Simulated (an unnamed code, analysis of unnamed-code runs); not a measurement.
# V_O-V_O (F2 centre) in Al2O3 (R-3c), charge +2, part 2 of 2

One charge state (+2) of a complex in Al2O3 (R-3c), run in a cell of 80 host atoms with 2 O taken out.

unnamed code; plane-wave PAW DFT, LDA; relaxation and single points of a defect supercell at fixed charge in a uniform background.

So far: The starting structure; Relaxing the atoms, LDA.

## Step 3: Levels and charges at this geometry

Level of this step: plane-wave PAW DFT, LDA; single point of a charged defect supercell on the structure relaxed with LDA (unnamed code).

This run also reports how far each state near the gap is spread.

Input file qp2.point/input.yaml:

```yaml
crystal:
  checkpoint: "../qp2.relax_smeared.run"
  host: checkpoint
total_charge: 2
basis:
  ecutwfc: 420
  xc_grid: 2
hamiltonian:
  xc: lda
kpoints:
  mp_grid: { grid: [1, 1, 1] }
scf:
  occupations: { method: fermi_dirac, width: 0.01 }
  max_iter: 60
output:
  forces: true
  eigenvalues: true
  charged_corrections:
    epsilon: [3.26, 3.26, 3.22]
    static_epsilon: [9.13, 9.13, 11.02]
    defect_position: [0.451464, 0.298536, 0.875]
  eigenstates: { localisation: true }
  populations: true
checkpoint:
  write: "../qp2.point.run"
  compress: false
  write_wavefunctions: false
  write_every: 100000
```

On the command line:

```console
> dft run input.yaml --threads 4 --pin off --max-ram 14131MiB --backend cpu --events-out ev --progress --plain --runs-dir out
```

Numbers of over 12 decimals in the logs are rounded to 6 here.

The log of the run:

```text
[...]
crystal.checkpoint: the structure is that of <dir>, a `relax` run, at its step 6: its result, under lda at a charge of 2 e; 78 atoms read, 0 with a starting moment; no density is read with it (checkpoint.read); crystal.structure_sha256 for this input is
[...]
Crystal: 78 atoms, lattice volume = 665.870 Å³
Basis set: ecut = 420 eV, 12965 PW (Γ), exchange–correlation on 144×144×144 points (8 copies of the dense FFT grid, shifted against one another)
Bands: 263, of which v1, the nominal top of the filled ones, is band 185 counted from 1 (184 counted from 0)
Symmetry: 1 space group operations
[...]
k-points: 1
[...]
SCF iter   1: F=—  HF=-42101.071244 eV  |F-HF|=—  |Δ(HF+E_count)|=         —  Δρ=7.36e-3  dr2=1.35e0  ethr=1.77e-3  ⟨swp⟩=6.0  Hψ=1162  notcnv=0  defer=60
[...]
SCF iter   9: F=-42100.569265 eV  HF=-42100.569265 eV  |F-HF|=7.47e-9  |Δ(HF+E_count)|=   5.75e-8  Δρ=1.76e-6  dr2=1.68e-8  ethr=2.70e-11  ⟨swp⟩=17.0  Hψ=1689  notcnv=0
SCF 1 converged in 9 iterations: F = -42100.569265 eV  dr2 = 1.68e-8
[...]
SCF converged after 9 iterations
Free energy (F): -42100.569265 eV
[...]
Internal energy: -42100.569265 eV  (E = F + TS)
E sigma→0 (E₀):  -42100.569265 eV
Fermi energy:    10.273232 eV
[...]
--- Forces (eV/Å), atoms counted from 1 ---
  atom   1  Al    -0.00039752    -0.00042336    -0.00009775
  atom   2  Al    -0.00137407    -0.00091187    -0.00028145
  [... 7 atoms left out ...]
  atom  10  Al    -0.00077401    -0.00342330     0.00035079
  [... 1 atom left out ...]
  atom  12  Al    -0.00179686    -0.00004263    -0.00060449
  [... 3 atoms left out ...]
  atom  16  O      0.00050276     0.00002045    -0.00039457
  atom  17  O     -0.00018707    -0.00013201     0.00115481
  [... 19 atoms left out ...]
  atom  37  O      0.00078400     0.00042589    -0.00021559
  atom  38  O      0.00152559     0.00099863    -0.00055201
  [... 4 atoms left out ...]
  atom  43  Al    -0.00028326    -0.00101717     0.00097100
  [... 7 atoms left out ...]
  atom  51  Al     0.00250624     0.00077736    -0.00159827
  [... 4 atoms left out ...]
  atom  56  O      0.00040883     0.00113137     0.00005350
  [... 1 atom left out ...]
  atom  58  O     -0.00012698     0.00053354    -0.00004820
  [... 20 atoms left out ...]
  max |Σ_I F_I| component: 8.05e-6 eV/Å
[...]
F Makov-Payne    = n/a  (the rows are of the electrons' constant alone; dft place-levels tells what screens the charge)
[...]
--- Band table (eV) ---
[...]
--- Löwdin populations: 78 sites ---
  site symbol       q [e]
     0     Al      1.7247
     1     Al      1.7541
  [... 7 atoms left out ...]
     9     Al      1.9280
  [... 1 atom left out ...]
    11     Al      1.9280
  [... 3 atoms left out ...]
    15      O      6.7555
    16      O      6.7683
  [... 19 atoms left out ...]
    36      O      6.7555
    37      O      6.7693
  [... 4 atoms left out ...]
    42     Al      1.7849
  [... 7 atoms left out ...]
    50     Al      1.7854
  [... 4 atoms left out ...]
    55      O      6.7683
  [... 1 atom left out ...]
    57      O      6.7685
  [... 20 atoms left out ...]
  spilling = 0.008163 (of n_electrons = 370.000000)
```

Run time: 7 s. Hardware: 4 threads of Arm Neoverse V1, shared host; peak memory 0.82 GiB; 26 s of CPU time.

States next to the filling edge at the first k-point, on the run's own zero (eigenstates.tsv). The participation number counts the atoms that a state is spread over, of 78; bands count from 0.

```
spin  band  energy (eV)  occupation  participation  largest share on  share
both   179        7.179        2.00           28.1               O27   0.09
both   180        7.193        2.00           26.2               O34   0.09
both   181        7.332        2.00           38.8               O28   0.06
both   182        7.348        2.00           42.4               O28   0.04
both   183        7.386        2.00           38.9               O39   0.05
both   184        9.465        2.00           11.8              Al10   0.16
both   185       11.082        0.00           14.2               Al2   0.11
both   186       13.748        0.00           22.0              Al72   0.11
both   187       14.486        0.00           32.7              Al72   0.10
both   188       14.611        0.00           14.6              Al10   0.14
both   189       14.704        0.00           16.8              Al43   0.14
```

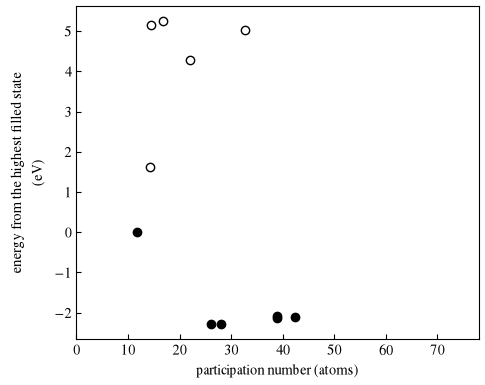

States next to the filling edge at the first k-point: energy against spread. Filled marks are occupied, open marks empty.

Under LDA at the zone centre alone, the highest filled state is spread over 12 of 78 atoms, and the lowest empty one, 1.62 eV above it, is spread over 14 of 78 atoms.

Valence electrons by atom (Löwdin), nearest atoms first, with the excess over far atoms of the same element, which can also hold differences between inequivalent host sites (the log counts sites from 0):

```
atom  distance from the centre (Å)  electrons  excess
Al10                          1.58      1.928   0.203
Al12                          1.59      1.928   0.203
 O38                          2.12      6.769   0.002
 O56                          2.32      6.768   0.001
 O17                          2.32      6.768   0.001
Al43                          2.37      1.785   0.060
Al51                          2.37      1.785   0.060
 O58                          2.58      6.769   0.001
```

From the caveats of place-levels on the LDA run of this state at the zone centre alone, each cut to its opening words:

- charge +2: it parts from the run at its places by a charge that spreads by about 2 Å along one vector (1.4 Å or more is wide), by its potential at epsilon [3.26, 3.26, [...]
- charge +2: its only k-point is the zone centre, where a defect's energies can be off by tenths of an eV or more
- charge +2: its displacements don't fall off away from the defect: farther atoms stand 0.014 Å off the host's places

## Step 4: Results

- charge: +2
- total moment: none, the run has no spin polarisation
- energy gained in the first finished relaxation of this state as set up: 3.95 eV, from the randomly displaced start
- largest displacement from the ideal sites: 0.20 Å
- atoms nearest to the centre: Al 1.58, Al 1.59, O 2.12, O 2.32, O 2.32, Al 2.37, Al 2.37 Å
- highest filled state at the first k-point: spread over 12 of 78 atoms
- lowest empty state at the first k-point: 1.62 eV above it, spread over 14 of 78 atoms

**Reading.** At charge +2 the cell relaxes by 3.95 eV from its start (a figure that depends in part on that start) in its first finished relaxation; after the last one (LDA) atoms stand up to 0.20 Å from the ideal sites; at the first k-point the highest filled state is spread over 12 of 78 atoms and the lowest empty one lies 1.62 eV above it. place-levels (LDA) holds charge +2 at 0 μB, and puts (+2/+1) at 2.70 eV above the valence top, with a gap of 6.42 eV. The energy fell by 3.954 eV from the randomly displaced start; against the sites as typed, Al2 ends farthest off, by 0.20 Å, once the mean shift is taken out. Against a neutral run at the same places, place-levels reads the difference in charge as wide (1.98 Å where it is widest against the cell, wide from 1.35 Å); the carrier so read can be that of either run. Limits: sampling at the zone centre alone can move energies of charged and open-shell states by tenths of an eV or more in cells of this size; LDA makes the gap too small and tends to spread out bound carriers.

[Logs are printed without paths, hosts, clocks, repeated set-up lines and the standing remarks that a program may print on its own settings, such as how far it seeks lower states.]

[Hosts, paths, dates, database ids (printed as entryN), source tags and the programs' standing remarks are cut or masked in the printed files.]

[A defect's name tells the site on which it was built; relaxed atoms can leave that site.]

[For some hosts the program warned that the k-mesh of the response run may be too coarse for force constants and the static dielectric constant; such warnings are not shown here.]
